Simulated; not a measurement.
## Molecular dynamics of C3H4OS (part 1 of 3)

System: C3H4OS, SMILES C=CC(O)=S.
Method: RKS revPBE/6-31G*.

The geometry comes from this level: PBE0-D4/def2-TZVP. Figures and captions count atoms from 1; the log counts them from 0 in places.

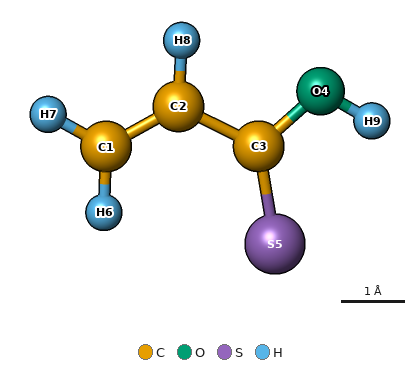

Figure 1. The structure as given in the input (ball-and-stick view, seen at a tilt; atoms are numbered from 1 in the order of the input).

Input:
```yaml
crystal:
  periodic: [false, false, false]
  atoms:
    - {symbol: C, position_ang: [1.292293, -0.144557, -0.947127]}
    - {symbol: C, position_ang: [0.373893, -0.541035, -0.073161]}
    - {symbol: C, position_ang: [-0.698579, 0.322262, 0.420287]}
    - {symbol: O, position_ang: [-1.469664, -0.338499, 1.285899]}
    - {symbol: S, position_ang: [-0.975403, 1.879925, 0.015542]}
    - {symbol: H, position_ang: [1.278657, 0.866948, -1.338499]}
    - {symbol: H, position_ang: [2.069369, -0.818916, -1.285070]}
    - {symbol: H, position_ang: [0.375682, -1.550168, 0.326803]}
    - {symbol: H, position_ang: [-2.157750, 0.277840, 1.578026]}
basis:
  gaussian: {orbitals: "6-31G*"}
hamiltonian: {xc: {name: revPBE}}
md: {timestep: 1 fs, n_steps: 50, ensemble: nvt_nose_hoover, temperature: 300, initial_velocities: maxwell_boltzmann, seed: 51}
```

Run on 2 threads of Arm Neoverse V2, 23 GiB of memory available, shared host.

Command:
```bash
dft run in.yaml --threads 2 --pin off --events-out ev --progress --plain --max-ram 4352MiB
```

What the program printed:
```
Functional definition: revPBE
  name "revPBE"
  cite "Zhang & Yang, Phys. Rev. Lett. 80, 890 (1998) doi:10.1103/PhysRevLett.80.890"
  cite "Perdew, Burke & Ernzerhof, Phys. Rev. Lett. 77, 3865 (1996) doi:10.1103/PhysRevLett.77.3865"
  parameter kappa = 1.245
  parameter beta = 0.06672455060314922
  exchange = pbe_x(kappa = kappa, mu = beta*pi^2/3)
  correlation = pbe_c(beta = beta)
1014 factors; their error is unknown
mean field evaluation 1: about -16047.1524 eV, gradient 5.4e1 eV
mean field evaluation 2: about -16033.8852 eV, gradient 9.2e1 eV
mean field evaluation 4: about -16053.7443 eV, gradient 7.0e0 eV
mean field evaluation 8: about -16053.8717 eV, gradient 1.4e-1 eV
mean field evaluation 16: about -16053.8020 eV, gradient 4.5e-4 eV
mean field -16053.80204064 eV, -589.9663433355 hartree, gradient 5.1e-5 eV, S^2 0.000000; 0 other end points of the search recorded, 0 dependent functions left out
the calculation of the forces begins
reference -16053.80207264 eV, -589.9663445117 hartree; 23, 23 occupied and 64, 64 virtual orbitals, 1014 factors
md step     0: t =     0.00 fs  T =   300.0 K  F+E_penalty+E_count = -16053.80204064 eV  E_kin = 0.271446 eV  conserved = -16053.53059464 eV  (29 SCF iters)
these checks for a lower state are left out or cut short: starts, cluster_reference, orbital_swaps, neighbouring_geometries, increment
1014 factors; their error is unknown
mean field -16053.75794154 eV, -589.9647227235 hartree, gradient 1.5e-5 eV, S^2 0.000000; 0 other end points of the search recorded, 0 dependent functions left out
the calculation of the forces begins
reference -16053.75797345 eV, -589.9647238964 hartree; 23, 23 occupied and 64, 64 virtual orbitals, 1014 factors
md step     1: t =     1.00 fs  T =   255.2 K  F+E_penalty+E_count = -16053.75794154 eV  E_kin = 0.230901 eV  conserved = -16053.52704092 eV  (34 SCF iters)
[... from here on the SCF iterations and repeated set-up lines of each step are left out, up to the last step ...]
md step     2: t =     2.00 fs  T =   224.2 K  F+E_penalty+E_count = -16053.72947078 eV  E_kin = 0.202838 eV  conserved = -16053.52664063 eV  (35 SCF iters)
md step     3: t =     3.00 fs  T =   214.2 K  F+E_penalty+E_count = -16053.72320043 eV  E_kin = 0.193813 eV  conserved = -16053.52941138 eV  (35 SCF iters)
md step     4: t =     4.00 fs  T =   190.0 K  F+E_penalty+E_count = -16053.70155496 eV  E_kin = 0.171897 eV  conserved = -16053.52970764 eV  (34 SCF iters)
md step     5: t =     5.00 fs  T =   144.9 K  F+E_penalty+E_count = -16053.65839534 eV  E_kin = 0.131066 eV  conserved = -16053.52741018 eV  (35 SCF iters)
md step     6: t =     6.00 fs  T =   111.5 K  F+E_penalty+E_count = -16053.62635744 eV  E_kin = 0.100888 eV  conserved = -16053.52558755 eV  (35 SCF iters)
md step     7: t =     7.00 fs  T =   117.9 K  F+E_penalty+E_count = -16053.63263943 eV  E_kin = 0.106709 eV  conserved = -16053.52609364 eV  (35 SCF iters)
md step     8: t =     8.00 fs  T =   156.1 K  F+E_penalty+E_count = -16053.66946448 eV  E_kin = 0.141240 eV  conserved = -16053.52845776 eV  (35 SCF iters)
md step     9: t =     9.00 fs  T =   190.7 K  F+E_penalty+E_count = -16053.70209392 eV  E_kin = 0.172521 eV  conserved = -16053.52990912 eV  (35 SCF iters)
md step    10: t =    10.00 fs  T =   201.7 K  F+E_penalty+E_count = -16053.71048396 eV  E_kin = 0.182477 eV  conserved = -16053.52847310 eV  (34 SCF iters)
md step    11: t =    11.00 fs  T =   206.9 K  F+E_penalty+E_count = -16053.71400734 eV  E_kin = 0.187232 eV  conserved = -16053.52738891 eV  (33 SCF iters)
md step    12: t =    12.00 fs  T =   220.9 K  F+E_penalty+E_count = -16053.72772462 eV  E_kin = 0.199866 eV  conserved = -16053.52863950 eV  (34 SCF iters)
md step    13: t =    13.00 fs  T =   228.5 K  F+E_penalty+E_count = -16053.73515586 eV  E_kin = 0.206762 eV  conserved = -16053.52936023 eV  (34 SCF iters)
md step    14: t =    14.00 fs  T =   217.0 K  F+E_penalty+E_count = -16053.72398819 eV  E_kin = 0.196366 eV  conserved = -16053.52878321 eV  (35 SCF iters)
md step    15: t =    15.00 fs  T =   193.7 K  F+E_penalty+E_count = -16053.70153804 eV  E_kin = 0.175237 eV  conserved = -16053.52765216 eV  (35 SCF iters)
md step    16: t =    16.00 fs  T =   175.8 K  F+E_penalty+E_count = -16053.68446035 eV  E_kin = 0.159090 eV  conserved = -16053.52690399 eV  (51 SCF iters)
md step    17: t =    17.00 fs  T =   174.3 K  F+E_penalty+E_count = -16053.68336683 eV  E_kin = 0.157705 eV  conserved = -16053.52738184 eV  (34 SCF iters)
md step    18: t =    18.00 fs  T =   182.1 K  F+E_penalty+E_count = -16053.69121959 eV  E_kin = 0.164731 eV  conserved = -16053.52841246 eV  (33 SCF iters)
md step    19: t =    19.00 fs  T =   186.5 K  F+E_penalty+E_count = -16053.69460159 eV  E_kin = 0.168772 eV  conserved = -16053.52797726 eV  (33 SCF iters)
md step    20: t =    20.00 fs  T =   193.6 K  F+E_penalty+E_count = -16053.69986284 eV  E_kin = 0.175205 eV  conserved = -16053.52705019 eV  (33 SCF iters)
md step    21: t =    21.00 fs  T =   211.5 K  F+E_penalty+E_count = -16053.71735954 eV  E_kin = 0.191371 eV  conserved = -16053.52865519 eV  (34 SCF iters)
md step    22: t =    22.00 fs  T =   220.0 K  F+E_penalty+E_count = -16053.72590370 eV  E_kin = 0.199073 eV  conserved = -16053.52980155 eV  (34 SCF iters)
md step    23: t =    23.00 fs  T =   204.4 K  F+E_penalty+E_count = -16053.71010726 eV  E_kin = 0.184956 eV  conserved = -16053.52843259 eV  (33 SCF iters)
md step    24: t =    24.00 fs  T =   181.9 K  F+E_penalty+E_count = -16053.68828274 eV  E_kin = 0.164559 eV  conserved = -16053.52729934 eV  (34 SCF iters)
md step    25: t =    25.00 fs  T =   170.4 K  F+E_penalty+E_count = -16053.67781494 eV  E_kin = 0.154180 eV  conserved = -16053.52749262 eV  (34 SCF iters)
md step    26: t =    26.00 fs  T =   168.1 K  F+E_penalty+E_count = -16053.67629723 eV  E_kin = 0.152080 eV  conserved = -16053.52835898 eV  (35 SCF iters)
md step    27: t =    27.00 fs  T =   160.0 K  F+E_penalty+E_count = -16053.66956173 eV  E_kin = 0.144773 eV  conserved = -16053.52921939 eV  (34 SCF iters)
md step    28: t =    28.00 fs  T =   135.0 K  F+E_penalty+E_count = -16053.64576898 eV  E_kin = 0.122184 eV  conserved = -16053.52828944 eV  (35 SCF iters)
md step    29: t =    29.00 fs  T =   111.1 K  F+E_penalty+E_count = -16053.62114750 eV  E_kin = 0.100491 eV  conserved = -16053.52560118 eV  (35 SCF iters)
md step    30: t =    30.00 fs  T =   122.7 K  F+E_penalty+E_count = -16053.63219499 eV  E_kin = 0.110991 eV  conserved = -16053.52639190 eV  (35 SCF iters)
md step    31: t =    31.00 fs  T =   158.1 K  F+E_penalty+E_count = -16053.66732296 eV  E_kin = 0.143066 eV  conserved = -16053.52975228 eV  (36 SCF iters)
md step    32: t =    32.00 fs  T =   173.1 K  F+E_penalty+E_count = -16053.68031840 eV  E_kin = 0.156642 eV  conserved = -16053.52954894 eV  (35 SCF iters)
md step    33: t =    33.00 fs  T =   167.0 K  F+E_penalty+E_count = -16053.67173225 eV  E_kin = 0.151122 eV  conserved = -16053.52688538 eV  (35 SCF iters)
md step    34: t =    34.00 fs  T =   176.3 K  F+E_penalty+E_count = -16053.67884486 eV  E_kin = 0.159552 eV  conserved = -16053.52598921 eV  (34 SCF iters)
md step    35: t =    35.00 fs  T =   215.0 K  F+E_penalty+E_count = -16053.71521350 eV  E_kin = 0.194576 eV  conserved = -16053.52782999 eV  (35 SCF iters)
md step    36: t =    36.00 fs  T =   255.6 K  F+E_penalty+E_count = -16053.75370289 eV  E_kin = 0.231275 eV  conserved = -16053.53022981 eV  (35 SCF iters)
md step    37: t =    37.00 fs  T =   261.5 K  F+E_penalty+E_count = -16053.75860023 eV  E_kin = 0.236633 eV  conserved = -16053.53044933 eV  (35 SCF iters)
md step    38: t =    38.00 fs  T =   232.4 K  F+E_penalty+E_count = -16053.72858272 eV  E_kin = 0.210272 eV  conserved = -16053.52745053 eV  (34 SCF iters)
md step    39: t =    39.00 fs  T =   212.0 K  F+E_penalty+E_count = -16053.70760017 eV  E_kin = 0.191845 eV  conserved = -16053.52549777 eV  (35 SCF iters)
md step    40: t =    40.00 fs  T =   226.5 K  F+E_penalty+E_count = -16053.72263638 eV  E_kin = 0.204979 eV  conserved = -16053.52800904 eV  (35 SCF iters)
md step    41: t =    41.00 fs  T =   243.4 K  F+E_penalty+E_count = -16053.73941159 eV  E_kin = 0.220230 eV  conserved = -16053.53019744 eV  (35 SCF iters)
md step    42: t =    42.00 fs  T =   229.4 K  F+E_penalty+E_count = -16053.72492337 eV  E_kin = 0.207525 eV  conserved = -16053.52909315 eV  (34 SCF iters)
md step    43: t =    43.00 fs  T =   198.5 K  F+E_penalty+E_count = -16053.69388242 eV  E_kin = 0.179617 eV  conserved = -16053.52658669 eV  (33 SCF iters)
md step    44: t =    44.00 fs  T =   188.8 K  F+E_penalty+E_count = -16053.68356500 eV  E_kin = 0.170875 eV  conserved = -16053.52559214 eV  (34 SCF iters)
md step    45: t =    45.00 fs  T =   214.9 K  F+E_penalty+E_count = -16053.70844860 eV  E_kin = 0.194489 eV  conserved = -16053.52748267 eV  (33 SCF iters)
md step    46: t =    46.00 fs  T =   248.1 K  F+E_penalty+E_count = -16053.74031407 eV  E_kin = 0.224470 eV  conserved = -16053.53009419 eV  (53 SCF iters)
md step    47: t =    47.00 fs  T =   250.3 K  F+E_penalty+E_count = -16053.74110971 eV  E_kin = 0.226483 eV  conserved = -16053.52967059 eV  (34 SCF iters)
md step    48: t =    48.00 fs  T =   227.0 K  F+E_penalty+E_count = -16053.71627805 eV  E_kin = 0.205409 eV  conserved = -16053.52668257 eV  (34 SCF iters)
md step    49: t =    49.00 fs  T =   215.9 K  F+E_penalty+E_count = -16053.70535537 eV  E_kin = 0.195316 eV  conserved = -16053.52658075 eV  (34 SCF iters)
these checks for a lower state are left out or cut short: starts, cluster_reference, orbital_swaps, neighbouring_geometries, increment
1014 factors; their error is unknown
mean field evaluation 416: about -16053.7110 eV, gradient 1.6e-4 eV
mean field -16053.71102320 eV, -589.9629985066 hartree, gradient 1.6e-5 eV, S^2 0.000000; 0 other end points of the search recorded, 0 dependent functions left out
the calculation of the forces begins
reference -16053.71105564 eV, -589.9629996985 hartree; 23, 23 occupied and 64, 64 virtual orbitals, 1014 factors
1014 factors; their error is unknown
mean field -16053.71102320 eV, -589.9629985066 hartree, gradient 1.6e-5 eV, S^2 0.000000; 1 other end points of the search recorded, 0 dependent functions left out
the calculation of the forces begins
reference -16053.71105564 eV, -589.9629996985 hartree; 23, 23 occupied and 64, 64 virtual orbitals, 1014 factors
md step    50: t =    50.00 fs  T =   220.4 K  F+E_penalty+E_count = -16053.71102320 eV  E_kin = 0.199466 eV  conserved = -16053.52882849 eV  (53 SCF iters)
```

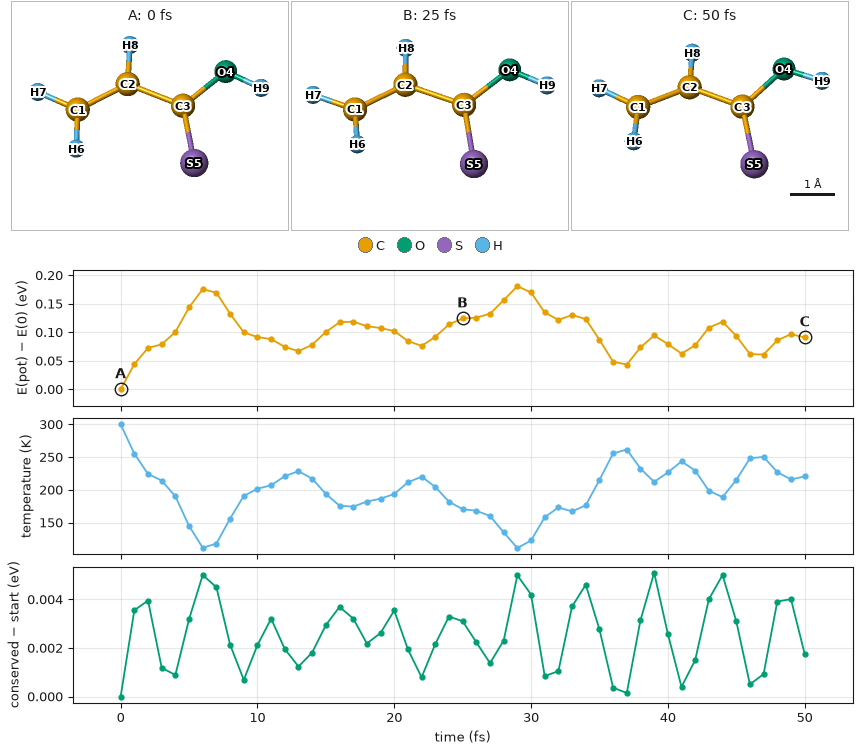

Figure 2. Frames of the molecular dynamics (ball-and-stick, seen at a tilt) above the curves, on which the letters mark them. The trajectory kept here has 51 frames over 50 fs. The temperature starts at 300 K, ranges from 111 to 300 K and averages 199 K over the second half. The potential energy ends 0.091 eV above its first value. The conserved quantity stays within 0.0051 eV. After an unweighted best fit of the last frame on the first, the root-mean-square displacement is 0.13 Å.

```
Total energy: -16053.71105564 eV, -589.9629996985 hartree
Atom 0 at     1.325045    -0.139711    -0.868330 Å, force     1.205343    -0.426854    -0.900232 eV/Å
Atom 1 at     0.280484    -0.548903    -0.139469 Å, force     1.008954    -0.924428    -0.381458 eV/Å
Atom 2 at    -0.689759     0.339439     0.403037 Å, force    -1.320902    -0.137948     0.884547 eV/Å
Atom 3 at    -1.408331    -0.359295     1.321326 Å, force    -0.079010    -0.666267     0.330145 eV/Å
Atom 4 at    -0.986561     1.891480    -0.005743 Å, force    -0.255373     1.197015    -0.167803 eV/Å
Atom 5 at     1.475013     0.926765    -1.128006 Å, force     0.035870    -0.471816     0.070010 eV/Å
Atom 6 at     2.043538    -0.922090    -1.235095 Å, force    -0.380485     0.859176     0.163699 eV/Å
Atom 7 at     0.178008    -1.609175     0.115129 Å, force    -0.065521    -0.013744     0.051958 eV/Å
Atom 8 at    -2.131530     0.174091     1.700634 Å, force    -0.148876     0.584867    -0.050865 eV/Å
Dipole moment:     0.101865    -0.401714     0.091804 e Å
```

Trajectory as extended XYZ (Å, eV, eV/Å), 51 frames, from step=0 to step=50:
```
9
Properties=species:S:1:pos:R:3:forces:R:3 step=0 time_fs=0.0 energy=-16053.80204 temperature=300.0
C     1.2923   -0.1446   -0.9471    0.6392   0.1950  -0.5758
C     0.3739   -0.5410   -0.0732   -0.4563  -0.3406   0.4913
C    -0.6986    0.3223    0.4203    0.3555  -0.2186  -0.1905
O    -1.4697   -0.3385    1.2859   -0.0824  -1.2345   0.5567
S    -0.9754    1.8799    0.0155   -0.2444   1.3249  -0.3371
H     1.2787    0.8669   -1.3385    0.0596   0.3279  -0.1772
H     2.0694   -0.8189   -1.2851    0.3117  -0.2181  -0.1565
H     0.3757   -1.5502    0.3268    0.0092  -0.3782   0.1431
H    -2.1578    0.2778    1.5780   -0.5920   0.5423   0.2459
9
Properties=species:S:1:pos:R:3:forces:R:3 step=1 time_fs=1.0 energy=-16053.75794 temperature=255.2
C     1.2946   -0.1409   -0.9454    0.1829   0.4075  -0.3751
C     0.3687   -0.5383   -0.0779   -0.2262  -0.6104   0.5053
C    -0.6953    0.3107    0.4218    0.1325   0.6205  -0.3795
O    -1.4690   -0.3305    1.2872    0.3756  -2.0825   0.5264
S    -0.9751    1.8781    0.0159   -0.1846   1.0856  -0.3056
H     1.2815    0.8649   -1.3445    0.0559   0.4213  -0.1751
H     2.0580   -0.8110   -1.2743    0.7305  -0.5749  -0.3356
H     0.3665   -1.5476    0.3260    0.0660  -0.3642   0.0884
H    -2.1632    0.2634    1.5584   -1.1326   1.0970   0.4508
9
Properties=species:S:1:pos:R:3:forces:R:3 step=2 time_fs=2.0 energy=-16053.72947 temperature=224.2
C     1.2970   -0.1369   -0.9440   -0.0714   0.5183  -0.2921
C     0.3633   -0.5361   -0.0822    0.0708  -0.9538   0.4950
C    -0.6920    0.2996    0.4230   -0.1397   1.4150  -0.5142
O    -1.4682   -0.3238    1.2888    0.2190  -2.3443   0.7430
S    -0.9748    1.8766    0.0162   -0.1282   0.8650  -0.2796
H     1.2848    0.8668   -1.3521    0.0553   0.3769  -0.1211
H     2.0536   -0.8086   -1.2668    0.9009  -0.7159  -0.4069
H     0.3579   -1.5485    0.3260    0.1195  -0.2539  -0.0023
H    -2.1795    0.2594    1.5430   -1.0263   1.0928   0.3783
9
Properties=species:S:1:pos:R:3:forces:R:3 step=3 time_fs=3.0 energy=-16053.72320 temperature=214.2
C     1.2994   -0.1325   -0.9428   -0.0194   0.4197  -0.3648
C     0.3579   -0.5346   -0.0860    0.4085  -1.3036   0.4520
C    -0.6888    0.2896    0.4238   -0.4438   2.1086  -0.5839
O    -1.4672   -0.3185    1.2909   -0.5241  -2.0716   1.1194
S    -0.9746    1.8753    0.0164   -0.0795   0.6781  -0.2618
H     1.2887    0.8724   -1.3609    0.0570   0.2195  -0.0237
H     2.0578   -0.8131   -1.2632    0.7306  -0.5517  -0.3351
H     0.3505   -1.5518    0.3260    0.1657  -0.0994  -0.1050
H    -2.2056    0.2659    1.5313   -0.2951   0.6004   0.1029
9
Properties=species:S:1:pos:R:3:forces:R:3 step=4 time_fs=4.0 energy=-16053.70155 temperature=190.0
C     1.3018   -0.1278   -0.9419    0.2471   0.1363  -0.5288
C     0.3529   -0.5342   -0.0896    0.7568  -1.5785   0.3655
C    -0.6859    0.2814    0.4242   -0.7487   2.6459  -0.5871
O    -1.4666   -0.3144    1.2937   -1.3695  -1.6328   1.4356
S    -0.9744    1.8742    0.0166   -0.0415   0.5312  -0.2518
H     1.2932    0.8800   -1.3700    0.0588   0.0122   0.0927
H     2.0690   -0.8228   -1.2628    0.3195  -0.1654  -0.1660
H     0.3447   -1.5560    0.3249    0.2006   0.0395  -0.1923
H    -2.2346    0.2781    1.5206    0.5770   0.0117  -0.1677
9
Properties=species:S:1:pos:R:3:forces:R:3 step=5 time_fs=5.0 energy=-16053.65840 temperature=144.9
C     1.3043   -0.1229   -0.9415    0.5355  -0.2214  -0.6746
C     0.3485   -0.5350   -0.0928    1.0825  -1.7090   0.2331
C    -0.6836    0.2752    0.4240   -1.0151   2.9828  -0.5334
O    -1.4667   -0.3113    1.2973   -1.9275  -1.2855   1.5610
S    -0.9743    1.8733    0.0166   -0.0151   0.4261  -0.2485
H     1.2982    0.8878   -1.3781    0.0581  -0.1749   0.1991
H     2.0833   -0.8341   -1.2639   -0.1339   0.2645   0.0160
H     0.3408   -1.5599    0.3221    0.2217   0.1166  -0.2437
H    -2.2580    0.2904    1.5083    1.1939  -0.3990  -0.3092
```

The run behind this (9 atoms in its input) took 76 s of wall time on 2 threads of Arm Neoverse V2. The machine was shared, so the time is rough. The program was a development build.
